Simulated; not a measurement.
Co4O4F: geometry relaxation (part 1 of 3)

- system: Co4O4F (slab, 9 atoms in the cell)
- method: DFT PBEsol, scalar-relativistic, plane waves, PAW, spin-polarised

The structure derives from an entry of the Crystallography Open Database. The input holds or restrains some coordinates. Forces given for the steps count only the free coordinates. It belongs to a series of runs on one base structure; here: F put at a top O site. Figures and captions count atoms from 1; the log counts them from 0 in places.

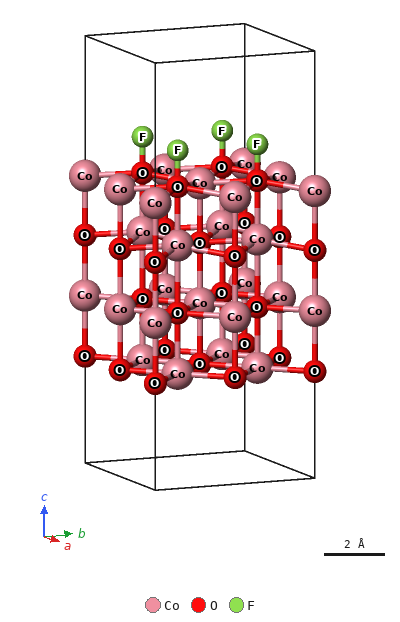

*The starting structure (ball-and-stick view of the 2 × 2 repeat of the cell, with the vacuum cut short, seen slightly off an axis). An atom can appear more than once, as a periodic image.*

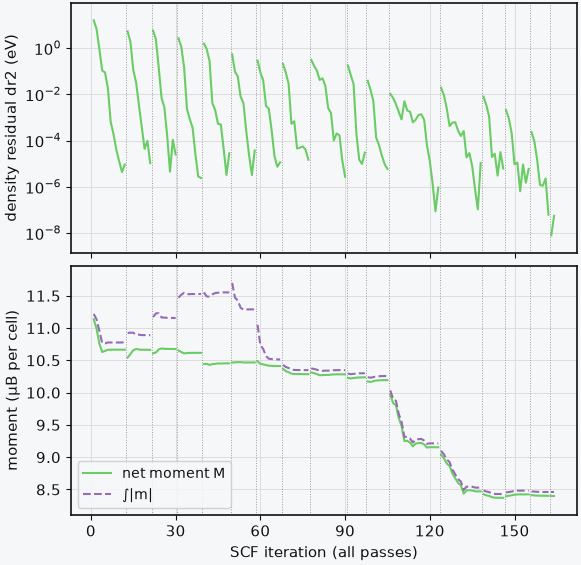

*Convergence of the self-consistent field: density residual dr2 and magnetic moment against the SCF iteration. The dotted lines part the SCF passes of the relaxation: geometry steps, rejected trials and re-solves on a re-selected basis.*

The 17 passes take 2 to 18 iterations each, 164 in all. The net moment goes from 11.1 to 8.4 μB per cell.

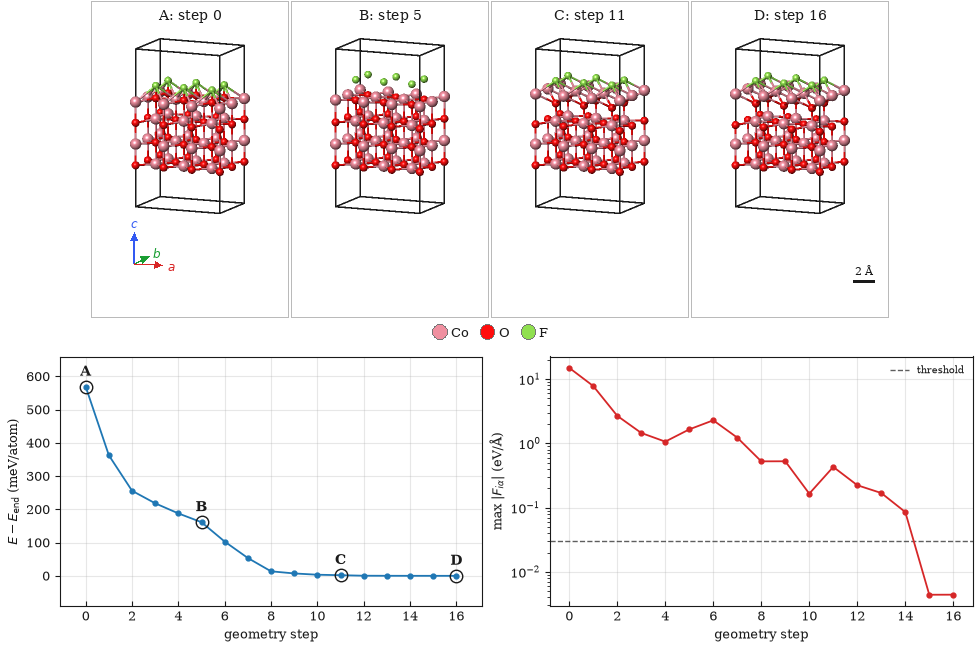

*Frames of the restrained relaxation (ball-and-stick view of the 3 × 2 repeat of the cell, with the vacuum cut short, seen slightly off an axis) above the curves, on which the letters mark them (the first geometry is step 0 here and step 1 in the log).*

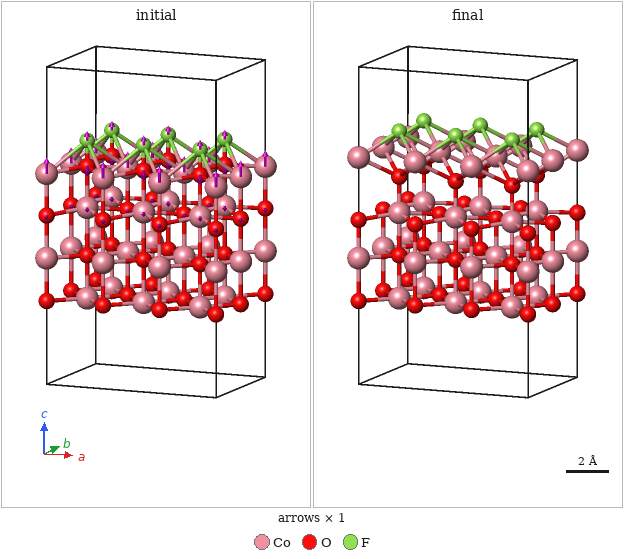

*Before (left) and after (right) the restrained relaxation, at one scale (ball-and-stick view of the 3 × 2 repeat of the cell, with the vacuum cut short, seen slightly off an axis). The pink arrows give the displacements, at true length.*

Over 16 geometry steps the energy falls by 569 meV per atom. The largest force component goes from 15 to 0.0044 eV/Å. The atom that moves furthest is Co7 (0.79 Å). Largest moves by element: Co 0.79 Å, O 0.52 Å, F 0.46 Å. The cell doesn't change. Distances before and after: O6–Co7 2.035 → 3.035 Å, O8–F9 1.240 → 2.217 Å, Co5–O8 2.021 → 1.755 Å, O4–Co5 2.318 → 2.067 Å. Bonds break: O6–Co7 (2.04 → 3.03 Å), O8–F9 (1.24 → 2.22 Å). Among the angles that change: Co7–O8–Co7 167.5° → 125.4°, Co5–O8–Co7 83.7° → 117.3°, Co7–F9–Co7 109.6° → 122.6°. (Atoms are counted from 1 in the order of the input.)

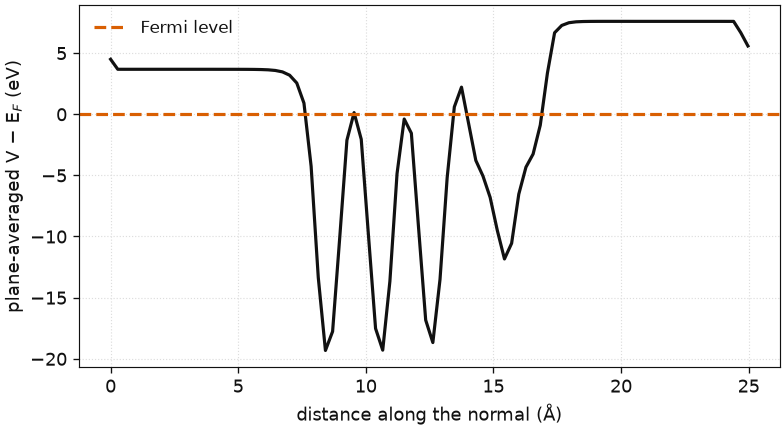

*Plane average of the electrostatic potential energy of an electron across the cell, from the Fermi level.*

The vacuum level lies 7.59 eV above the Fermi level on the upper side and 3.67 eV on the lower.

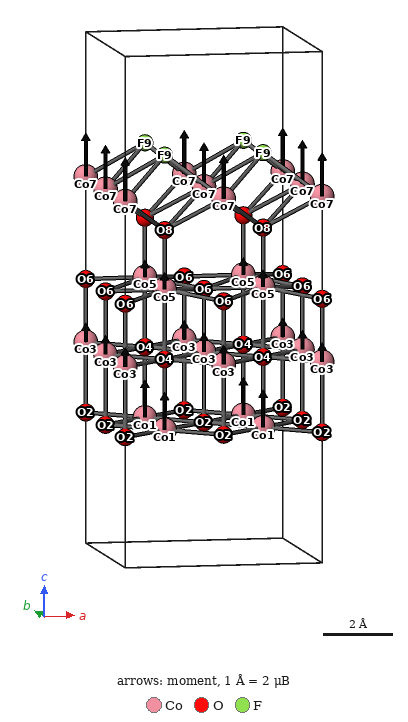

*Magnetic moments of the sites as black arrows (ball-and-stick view of the 2 × 2 repeat of the cell, with the vacuum cut short, seen slightly off an axis; atoms are numbered from 1 in the order of the input); small moments hardly show. The run is collinear, so the axis drawn is arbitrary.*

Site moments: Co7 (2.62 μB); Co1 (2.26 μB); Co3 (1.17 μB); Co5 (1.04 μB); O8 (0.26 μB); O2 (0.17 μB); F9 (0.14 μB), among others. They are counted near the atoms and needn't add up to the moment of the cell.

These pictures come from the run below.

## The input
```yaml
crystal:
  lattice:
    - [2.9464519439, 0.0, 0.0]
    - [0.0, 2.9464519439, 0.0]
    - [0.0, 0.0, 25.2503684499]
  atoms:
    - { symbol: Co, position: [0.5, 0.5, 0.3366287513], spin: 2.56 }
    - { symbol: O, position: [0.0, 0.0, 0.3366287513], spin: 0.32 }
    - { symbol: Co, position: [0.0, 0.0, 0.4191406621], spin: 2.74 }
    - { symbol: O, position: [0.5, 0.5, 0.4191406621], spin: 0.4 }
    - { symbol: Co, position: [0.5, 0.5, 0.5109495586], spin: 2.67 }
    - { symbol: O, position: [0.0, 0.0, 0.5013160684], spin: 0.41 }
    - { symbol: Co, position: [0.0, 0.0, 0.581923845], spin: 2.6 }
    - { symbol: O, position: [0.5, 0.5, 0.5909725048], spin: 0.36 }
    - { symbol: F, position: [0.5, 0.5, 0.6400806991], spin: 1.0 }
basis:
  ecutwfc: 420
kpoints:
  mp_grid: { grid: [10, 10, 1] }
hamiltonian:
  xc: pbesol
scf:
  occupations: { method: gaussian, width: 0.1 }
output:
  forces: true
  eigenvalues: true
  populations: true
magnetization:
  spin_polarized: true
relax:
  adjacent_minimum: "off"
  f_tol: 0.03
  max_steps: 70
  constraints: [{ sites: [0, 1, 2, 3] }]
efield:
  axis: 3
  dipole_correction: true
  ramp_width: 0.04
```

Command:
```bash
dft run input.yaml --threads 2 --pin off --max-ram 5120MiB --backend cpu --events-out ev --progress --plain --runs-dir out
```

## Output
```
Engine: dft, x86_64-unknown-linux-gnu
Pseudopotentials: kind: paw
Pseudopotential: Co, paw, valence charge 17, recommended cutoff 420 eV (normal), Co.paw
Pseudopotential: O, paw, valence charge 6, recommended cutoff 420 eV (normal), O.paw
Pseudopotential: F, paw, valence charge 7, recommended cutoff 420 eV (normal), F.paw
Functional definition: PBEsol
  exchange = pbesol_x
  correlation = pbesol_c
Crystal: 9 atoms, lattice volume = 219.213 Å³
Basis set: ecut = 420 eV, 4193 PW (Γ), exchange–correlation on 40×40×360 points (8 copies of the dense FFT grid, shifted against one another)
Bands: 68, of which v1, the nominal top of the filled ones, is band 50 counted from 1 (49 counted from 0)
Symmetry: 8 space group operations
k-points: 21 of 100
Non-local potential: Co, projectors of the file, l = 0: 3, l = 1: 2, l = 2: 3, l = 3: 1
Non-local potential: O, projectors of the file, l = 0: 2, l = 1: 2, l = 2: 1
Non-local potential: F, projectors of the file, l = 0: 2, l = 1: 2, l = 2: 1
PAW form: soft (Blöchl's): semilocal exchange-correlation on the pseudo side does not see the compensation charge
PAW frozen core: Co, regenerated for the run's functional, and the local potential with it (the file was generated under x = pbe(κ = 0.804, μ = 0.2195149727645171), c = pbe(β = 0.06672455060314922))
PAW frozen core: O, regenerated for the run's functional, and the local potential with it (the file was generated under x = pbe(κ = 0.804, μ = 0.2195149727645171), c = pbe(β = 0.06672455060314922))
PAW frozen core: F, regenerated for the run's functional, and the local potential with it (the file was generated under x = pbe(κ = 0.804, μ = 0.2195149727645171), c = pbe(β = 0.06672455060314922))
PAW one-centre angular grid: Co, 590 points (default); XC on 64 Gauss nodes
PAW one-centre angular grid: O, 110 points (default); XC on 64 Gauss nodes
PAW one-centre angular grid: F, 110 points (default); XC on 64 Gauss nodes
Initial density: superposition of atomic densities (neutral atoms: chi_scale 0, normalization atom)
Starting moments: Σ|m| = 13.06 μB on 9 of 9 sites
Initial wavefunctions: pseudopotential atomic-orbital guess
Functional: x = pbesol(κ = 0.804, μ = 0.12345679012345678), c = pbesol(β = 0.046)
SCF iter   1: F=—  HF=-23388.785638 eV  |F-HF|=—  |Δ(HF+E_count)|=         —  Δρ=4.00e-2 (↑4.00e-2 ↓3.50e-2)  dr2=1.56e1  dr2_m=1.25e0  M=11.135 μB ∫|m|=11.217 μB  β_m=1.00  ethr=3.10e-3  p=-0.000 e·Å  D=-2.60e-6 V/Å  ΔV_dip=0.00 eV  dr2_dipole=3.80e0  V_vac-E_F(+/−)=5.06/5.06 eV  ⟨swp⟩=9.5  Hψ=14101  notcnv=0  defer=29
Mixer restart at iter 1: flushing history
efield: sawtooth ramp at fractional position 0.9684 (placed from the atoms, in the widest stretch of the axis that holds none; the zero of the levels goes with the place), width 0.0400; the density the first Hamiltonian is built on has a dipole p = -0.000 e·Å; the dipole correction subtracts the counter field D = -2.60e-6 V/Å, which shifts the + side's vacuum level by +0.00 eV against the − side's; the planar-averaged density in the ramp window peaks in size at 1.3e-5 e/Å³
preconditioner: auto → LDOS  [metal: Δε(μ)=0.026 eV  Ē_g=11.957 eV  σ=0.100 eV  W_gap=0.15  n_scr=54 (ndim 8)  ℏωp=20.5 eV  f_vac=0.595  D(μ)=13.98/eV (n_scr^D=162)]
spin=Collinear: LDOS preconditioning applied to the charge; magnetization (m = ρ↑ − ρ↓) channel mixes plain (no charge-response kernel on spin).
SCF iter   2: F=—  HF=-23394.958246 eV  |F-HF|=—  |Δ(HF+E_count)|=    6.17e0  Δρ=1.90e-2 (↑1.90e-2 ↓1.86e-2)  dr2=6.71e0  dr2_m=2.72e-2  M=10.992 μB ∫|m|=11.134 μB  β_m=0.39  ethr=3.10e-3  p=0.019 e·Å  D=1.57e-2 V/Å  ΔV_dip=-0.40 eV  dr2_dipole=1.77e0  V_vac-E_F(+/−)=4.29/4.69 eV  ⟨swp⟩=2.2  Hψ=4962  notcnv=0  defer=316
density mixer auto → msr1: a metal under ldos (density of states about μ 2.87 of a free-electron gas's, 54 screened modes)
SCF iter   3: F=—  HF=-23400.803019 eV  |F-HF|=—  |Δ(HF+E_count)|=    5.84e0  Δρ=1.54e-2 (↑1.54e-2 ↓1.45e-2)  dr2=8.74e-1  dr2_m=3.33e-1  M=10.756 μB ∫|m|=10.955 μB  β_m=0.70  ethr=3.10e-3  p=0.042 e·Å  D=3.46e-2 V/Å  ΔV_dip=-0.87 eV  dr2_dipole=2.19e-1  V_vac-E_F(+/−)=3.49/4.37 eV  ⟨swp⟩=2.4  Hψ=4772  notcnv=0  defer=327
SCF iter   4: F=—  HF=-23402.474447 eV  |F-HF|=—  |Δ(HF+E_count)|=    1.67e0  Δρ=5.90e-3 (↑5.90e-3 ↓3.82e-3)  dr2=1.06e-1  dr2_m=3.43e-2  M=10.628 μB ∫|m|=10.768 μB  β_m=0.77  ethr=8.82e-4  p=0.038 e·Å  D=3.10e-2 V/Å  ΔV_dip=-0.78 eV  dr2_dipole=1.66e-2  V_vac-E_F(+/−)=3.27/4.06 eV  ⟨swp⟩=2.9  Hψ=5163  notcnv=0  defer=330
SCF iter   5: F=—  HF=-23402.487657 eV  |F-HF|=—  |Δ(HF+E_count)|=         —  Δρ=6.15e-3 (↑2.15e-3 ↓6.15e-3)  dr2=8.77e-2  dr2_m=1.29e-2  M=10.647 μB ∫|m|=10.763 μB  β_m=0.77  ethr=1.07e-4  p=0.040 e·Å  D=3.27e-2 V/Å  ΔV_dip=-0.83 eV  dr2_dipole=4.76e-3  V_vac-E_F(+/−)=3.28/4.11 eV  ⟨swp⟩=2.3  Hψ=5233  notcnv=0  defer=333
SCF iter   6: F=—  HF=-23402.479045 eV  |F-HF|=—  |Δ(HF+E_count)|=   8.61e-3  Δρ=2.26e-3 (↑9.43e-4 ↓2.26e-3)  dr2=1.88e-2  dr2_m=1.55e-3  M=10.664 μB ∫|m|=10.777 μB  β_m=0.68  ethr=8.86e-5  p=0.040 e·Å  D=3.34e-2 V/Å  ΔV_dip=-0.84 eV  dr2_dipole=1.95e-3  V_vac-E_F(+/−)=3.20/4.05 eV  ⟨swp⟩=2.2  Hψ=5309  notcnv=0  defer=333
SCF iter   7: F=—  HF=-23402.476854 eV  |F-HF|=—  |Δ(HF+E_count)|=   2.19e-3  Δρ=6.12e-4 (↑3.61e-4 ↓6.12e-4)  dr2=6.46e-4  dr2_m=2.59e-4  M=10.664 μB ∫|m|=10.776 μB  β_m=0.75  ethr=1.90e-5  p=0.038 e·Å  D=3.13e-2 V/Å  ΔV_dip=-0.79 eV  dr2_dipole=2.28e-5  V_vac-E_F(+/−)=3.20/3.99 eV  ⟨swp⟩=2.3  Hψ=4790  notcnv=0  defer=331
SCF iter   8: F=—  HF=-23402.477116 eV  |F-HF|=—  |Δ(HF+E_count)|=   2.62e-4  Δρ=3.81e-4 (↑1.79e-4 ↓3.81e-4)  dr2=1.89e-4  dr2_m=8.25e-5  M=10.665 μB ∫|m|=10.776 μB  β_m=0.85  ethr=6.53e-7  p=0.038 e·Å  D=3.15e-2 V/Å  ΔV_dip=-0.80 eV  dr2_dipole=5.28e-6  V_vac-E_F(+/−)=3.18/3.98 eV  ⟨swp⟩=2.8  Hψ=5082  notcnv=0  defer=331
SCF iter   9: F=—  HF=-23402.477197 eV  |F-HF|=—  |Δ(HF+E_count)|=   8.13e-5  Δρ=1.49e-4 (↑8.63e-5 ↓1.49e-4)  dr2=3.97e-5  dr2_m=1.44e-5  M=10.665 μB ∫|m|=10.776 μB  β_m=0.83  ethr=1.91e-7  p=0.038 e·Å  D=3.15e-2 V/Å  ΔV_dip=-0.79 eV  dr2_dipole=1.19e-6  V_vac-E_F(+/−)=3.17/3.97 eV  ⟨swp⟩=2.2  Hψ=4957  notcnv=0  defer=331
SCF iter  10: F=—  HF=-23402.477210 eV  |F-HF|=—  |Δ(HF+E_count)|=   1.30e-5  Δρ=7.65e-5 (↑4.35e-5 ↓7.65e-5)  dr2=1.27e-5  dr2_m=2.42e-6  M=10.665 μB ∫|m|=10.776 μB  β_m=0.88  ethr=4.01e-8  p=0.038 e·Å  D=3.15e-2 V/Å  ΔV_dip=-0.79 eV  dr2_dipole=3.18e-9  V_vac-E_F(+/−)=3.17/3.97 eV  ⟨swp⟩=2.5  Hψ=5295  notcnv=0  defer=331
SCF iter  11: F=—  HF=-23402.477214 eV  |F-HF|=—  |Δ(HF+E_count)|=   3.48e-6  Δρ=4.62e-5 (↑1.69e-5 ↓4.62e-5)  dr2=4.33e-6  dr2_m=1.02e-6  M=10.665 μB ∫|m|=10.777 μB  β_m=0.89  ethr=1.28e-8  p=0.038 e·Å  D=3.15e-2 V/Å  ΔV_dip=-0.80 eV  dr2_dipole=8.94e-8  V_vac-E_F(+/−)=3.17/3.97 eV  ⟨swp⟩=2.6  Hψ=5242  notcnv=0  defer=331
SCF iter  12: F=-23402.477205 eV  HF=-23402.477214 eV  |F-HF|=9.03e-6  |Δ(HF+E_count)|=   4.64e-7  Δρ=4.92e-5 (↑9.12e-6 ↓4.92e-5)  dr2=9.19e-6  dr2_m=9.82e-7  M=10.665 μB ∫|m|=10.777 μB  ethr=4.37e-9  p=0.038 e·Å  D=3.15e-2 V/Å  ΔV_dip=-0.80 eV  dr2_dipole=6.62e-7  V_vac-E_F(+/−)=3.17/3.97 eV  ⟨swp⟩=12.8  Hψ=15502  notcnv=0
SCF 1 converged in 12 iterations: F = -23402.477205 eV  dr2 = 9.19e-6
  greatest PAW one-centre occupation: 1.005 electrons in one spin orbital (limit 2), on the Co atom at site 6 (counted from 0), in its partial waves of l = 1
relax step   1: F+E_penalty+E_count = -23402.47720515 eV  Δ(F+E_penalty+E_count) = +0.000e0 eV  max|allowed force component| = 1.498e1 eV/Å  Δτ_max = 0.0000 Å  (12 SCF iters, dr2 threshold 2.25e-5 eV, accepted)
Initial density: handed on by an earlier stage of this run
Starting moments: Σ|m| = 13.06 μB on 9 of 9 sites; this step starts from the density that it was given
Initial wavefunctions: those handed on with the density
```

Cost: the PBEsol relaxation behind this (9 atoms in its input) took 20 min of wall time on 2 threads of Intel Xeon at 2.5 GHz (Skylake/Cascade Lake), with a peak memory of 0.87 GiB. The host was shared with other jobs. The program was a development build.
